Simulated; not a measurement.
# CH3BF2S: inputs that go wrong

3 inputs were typed for CH3BF2S. Each is run as it stands; the log then has to tell whether the result can be used.

Computed with an electronic-structure code, Gaussian basis. Level: the settings change from run to run.

### 1 The geometry

The structure was relaxed beforehand with PBE0-D4 in a triple-zeta def2 set.

SMILES `FBSCF`, 8 atoms, charge 0, spin multiplicity 1.

Atoms are counted from 1 here; the program's logs count them from 0.

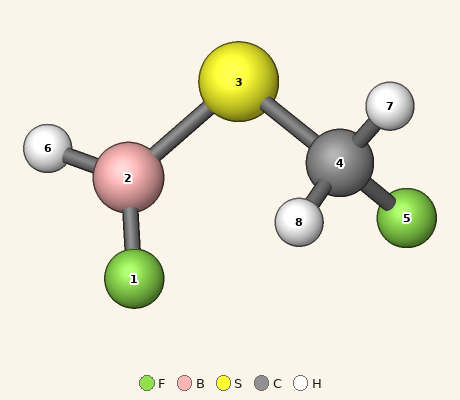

The structure; fluorine green, boron pink, sulfur yellow, carbon grey, hydrogen white; atoms are numbered from 1 in the order of the file.

### 2 Try 1

File in.yaml:

```yaml
crystal:
  periodic: [true, true, true]
  atoms:
    - {symbol: F, position_ang: [-1.809042, -0.038447, 0.469106]}
    - {symbol: B, position_ang: [-0.876622, 0.629396, 1.128730]}
    - {symbol: S, position_ang: [0.847294, 0.559703, 0.646543]}
    - {symbol: C, position_ang: [0.788045, -0.500099, -0.816920]}
    - {symbol: F, position_ang: [0.574738, 0.231663, -1.953673]}
    - {symbol: H, position_ang: [-1.176812, 1.284941, 2.079838]}
    - {symbol: H, position_ang: [1.757961, -0.993272, -0.896166]}
    - {symbol: H, position_ang: [-0.013364, -1.230988, -0.713356]}
basis:
  gaussian: {orbitals: aug-cc-pVTZ, point_charges: [{charge: -1.00, position_ang: [6.287, -0.669, 0.355]}]}
magnetization: {spin_polarized: true, initial_magnetization: 0}
hamiltonian: {xc: {name: PBE}, dispersion: d3bjatm}
accuracy: high
```

Launch:

```console
> dft run in.yaml --threads 2 --pin off --events-out ev --progress --plain --max-ram 4352MiB
```

Output:

```text
Error: YAML parse error: error: line 2 column 3: crystal: missing field `lattice` (a structure is typed as `lattice` and `atoms`, a molecule's as `atoms` in Å alone, or read from a run's directory, `checkpoint`)
 --> <input>:2:3
  |
1 | crystal:
2 |   periodic: [true, true, true]
  |   ^ crystal: missing field `lattice` (a structure is typed as `lattice` and `atoms`, a molecule's as `atoms` in Å alone, or read from a run's directory, `checkpoint`)
3 |   atoms:
4 |     - {symbol: F, position_ang: [-1.809042, -0.038447, 0.469106]}
  |
```

Wall time 0.05 s (2 threads of Arm Neoverse V1, shared host).

**Diagnosis.** Refused before any calculation. The molecule is marked periodic without a cell. Fix: set periodic to false, or give a lattice, and remove the point charge.

### 3 Try 2

File in.yaml:

```yaml
crystal:
  periodic: [false, false, false]
  atoms:
    - {symbol: F, position_ang: [-1.809042, -0.038447, 0.469106]}
    - {symbol: B, position_ang: [-0.876622, 0.629396, 1.128730]}
    - {symbol: S, position_ang: [0.847294, 0.559703, 0.646543]}
    - {symbol: C, position_ang: [0.788045, -0.500099, -0.816920]}
    - {symbol: F, position_ang: [0.574738, 0.231663, -1.953673]}
    - {symbol: H, position_ang: [1.807961, -0.943272, -0.896166]}
    - {symbol: H, position_ang: [1.757961, -0.993272, -0.896166]}
    - {symbol: H, position_ang: [-0.013364, -1.230988, -0.713356]}
basis:
  gaussian: {orbitals: def2-SVPD, fitting: {mean_field: def2-universal-jkfit}, final_grid: {core_spheres: 20, valence_spheres: 16, degree: 47}, nuclear_model: gaussian, point_charges: [{charge: -1.00, position_ang: [5.660, 0.965, -0.135]}]}
hamiltonian: {xc: {name: r2SCAN0}, dispersion: d4}
accuracy: high
```

The command is unchanged.

Output (excerpt; [...] marks lines left out):

```text
Functional definition: r2SCAN0
  name "r2SCAN0"
  cite "Bursch, Neugebauer, Ehlert & Grimme, J. Chem. Phys. 156, 134105 (2022) doi:10.1063/5.0086040"
  cite "Furness, Kaplan, Ning, Perdew & Sun, J. Phys. Chem. Lett. 11, 8208 (2020) doi:10.1021/acs.jpclett.0c02405"
  cite "Furness, Kaplan, Ning, Perdew & Sun, J. Phys. Chem. Lett. 11, 9248 (2020) doi:10.1021/acs.jpclett.0c03077"
  parent r2scan
[...]
486 factors; integrals over basis functions are off by at most 2.2e-1 eV
[...]
mean field -17848.56060054 eV, -655.9225038810 hartree, gradient 5.1e-8 eV, S^2 0.000000; 0 other end points of the search recorded, 0 dependent functions left out
reference -17848.56060137 eV, -655.9225039116 hartree; 24, 24 occupied and 113, 113 virtual orbitals, 486 factors
Total energy: -17848.60651918 eV, -655.9241913600 hartree
```

It took 6 s on 2 threads of Arm Neoverse V1, shared host.

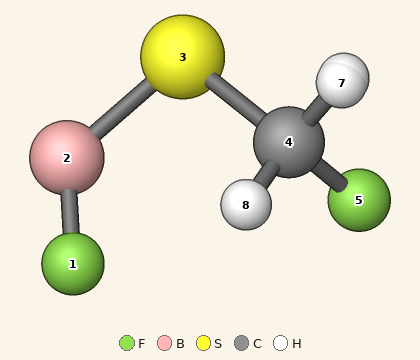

The geometry of this input.

What is wrong: It ended without an error, which proves nothing about the input. One atom was put on top of another. The shortest distance is 0.07 Å (H6–H7), against 1.09 Å in the relaxed molecule. Its energy is no property of the relaxed molecule. To mend it, restore the atom's position, and remove the point charge.

### 4 Try 3

File in.yaml:

```yaml
crystal:
  periodic: [false, false, false]
  atoms:
    - {symbol: F, position_ang: [-1.809042, -0.038447, 0.469106]}
    - {symbol: B, position_ang: [-0.876622, 0.629396, 1.128730]}
    - {symbol: S, position_ang: [0.847294, 0.559703, 0.646543]}
    - {symbol: C, position_ang: [0.788045, -0.500099, -0.816920]}
    - {symbol: F, position_ang: [0.574738, 0.231663, -1.953673]}
    - {symbol: H, position_ang: [-1.176812, 1.284941, 2.079838]}
    - {symbol: H, position_ang: [1.757961, -0.993272, -0.896166]}
    - {symbol: H, position_ang: [-0.013364, -1.230988, -0.713356]}
basis:
  gaussian: {orbitals: pcseg-2}
total_charge: 1
magnetization: {spin_polarized: true, initial_magnetization: 2}
hamiltonian: {xc: {name: wB97M-V}, pseudopotentials: {relativity: scalar}}
scf: {lower_state_search: light}
output: {forces: true}
```

The command is unchanged.

Output:

```text
Error: a molecule whose nuclei and cores have a total charge of 48 cannot have a net charge of 1 together with 2 unpaired electrons
```

Wall time 0.05 s (2 threads of Arm Neoverse V1, shared host).

**Diagnosis.** Refused before any calculation. The number of unpaired electrons doesn't fit the electron count. To mend it, make charge and initial_magnetization agree: an even electron count takes an even number of unpaired electrons.

### 5 Summary

```csv
try,level,ended,cause,time
1,PBE/aug-cc-pVTZ,refused,the molecule is marked periodic without a cell,0.05 s
2,r2SCAN0/def2-SVPD,converged,one atom was put on top of another,6 s
3,wB97M-V/pcseg-2,refused,the number of unpaired electrons doesn't fit the electron count,0.05 s
```

2 refused, 1 converged. A refusal costs next to no computing time. The dangerous case is the input that converges on a wrong geometry, charge, spin, basis or grid: often only a look at the input shows it.
